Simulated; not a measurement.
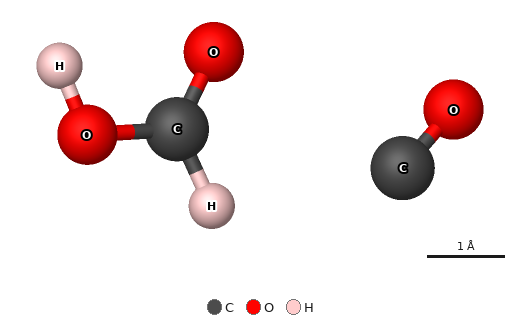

Figure 1. The structure (ball-and-stick view, seen at a tilt). Bond lengths as drawn: C–H 1.10 Å, C–O 1.12 to 1.33 Å and H–O 0.97 Å.

**C2H2O3: single-point calculation**

System: C2H2O3, SMILES [C-]#[O+].OC=O.
Method: RHF-CCSD(T), frozen core/def2-SVP.

The geometry is a complex of two molecules. The geometry comes from this level: PBE0-D4/def2-TZVP.

## Output
```
Functional definition: HF
  name "HF"
  cite "Fock, Z. Phys. 61, 126 (1930) doi:10.1007/BF01340294"
  parent pbe
  exchange = exact_x
  correlation = 0
783 factors; integrals over basis functions are off by at most 1.1e-3 eV
mean field evaluation 1: about -8193.8699 eV, gradient 4.5e1 eV
mean field evaluation 2: about -8193.9925 eV, gradient 4.5e1 eV
mean field evaluation 4: about -8197.8509 eV, gradient 4.0e0 eV
mean field evaluation 8: about -8197.9097 eV, gradient 4.4e-1 eV
mean field evaluation 16: about -8193.8701 eV, gradient 4.5e1 eV
mean field -8197.91130838 eV, -301.2676838391 hartree, gradient 1.5e-6 eV, S^2 0.000000; 0 other end points of the search recorded, 0 dependent functions left out
5 core orbitals not correlated: weight in the atoms' cores, before any rotation towards them, 1.000 or more for the frozen orbitals, at most 0.000 for the correlated occupied ones
reference -8197.91130838 eV, -301.2676838391 hartree; 14, 14 occupied and 61, 61 virtual orbitals, 783 factors
second order -21.34725445 eV of doubles, -0.00000000 eV of singles
cycle   1  -21.04889822 eV  change    3.0e-1 eV  update   1.3e-1
cycle   2  -21.70728497 eV  change   -6.6e-1 eV  update   4.1e-2
cycle   3  -21.89232571 eV  change   -1.9e-1 eV  update   2.1e-2
cycle   4  -21.87407130 eV  change    1.8e-2 eV  update   4.2e-3
cycle   5  -21.87436985 eV  change   -3.0e-4 eV  update   1.5e-3
cycle   6  -21.87471907 eV  change   -3.5e-4 eV  update   4.3e-4
cycle   7  -21.87447007 eV  change    2.5e-4 eV  update   1.7e-4
cycle   8  -21.87436758 eV  change    1.0e-4 eV  update   6.5e-5
cycle   9  -21.87435952 eV  change    8.1e-6 eV  update   2.8e-5
perturbative correction -0.69753225 eV, -0.0256338375 hartree
Total energy: -8220.48320015 eV, -302.0971855620 hartree
```

The run was set up as follows.

## Input file
```yaml
crystal:
  periodic: [false, false, false]
  atoms:
    - {symbol: C, position_ang: [0.131543, -0.638231, -2.504679]}
    - {symbol: O, position_ang: [-0.388981, -0.067121, -3.319556]}
    - {symbol: O, position_ang: [0.263450, 0.019130, 2.104866]}
    - {symbol: C, position_ang: [0.109436, -0.009037, 0.780315]}
    - {symbol: O, position_ang: [-0.539074, 0.772733, 0.149358]}
    - {symbol: H, position_ang: [-0.240568, 0.776689, 2.438508]}
    - {symbol: H, position_ang: [0.664195, -0.854164, 0.351188]}
basis:
  gaussian: {orbitals: def2-SVP}
correlation: {method: ccsd_t}
```

Launched with:
```bash
dft run in.yaml --threads 4 --pin off --events-out ev --progress --plain --max-ram 9574MiB
```

## Summary

| quantity | value |
| --- | --- |
| outcome | converged |
| total energy | −8220.4832 eV |
| mean-field energy | −8197.9113 eV |
| CCSD correlation | −21.8744 eV |
| (T) correction | −0.6975 eV |
| T1 diagnostic | 0.018 |
| SCF solution under orbital rotations | stable |
| hardware | 4 threads of Arm Neoverse V1, 23 GiB of memory available, shared host |
| wall time | 2 s (CPU time 7 s) |
| peak memory | 0.45 GiB |
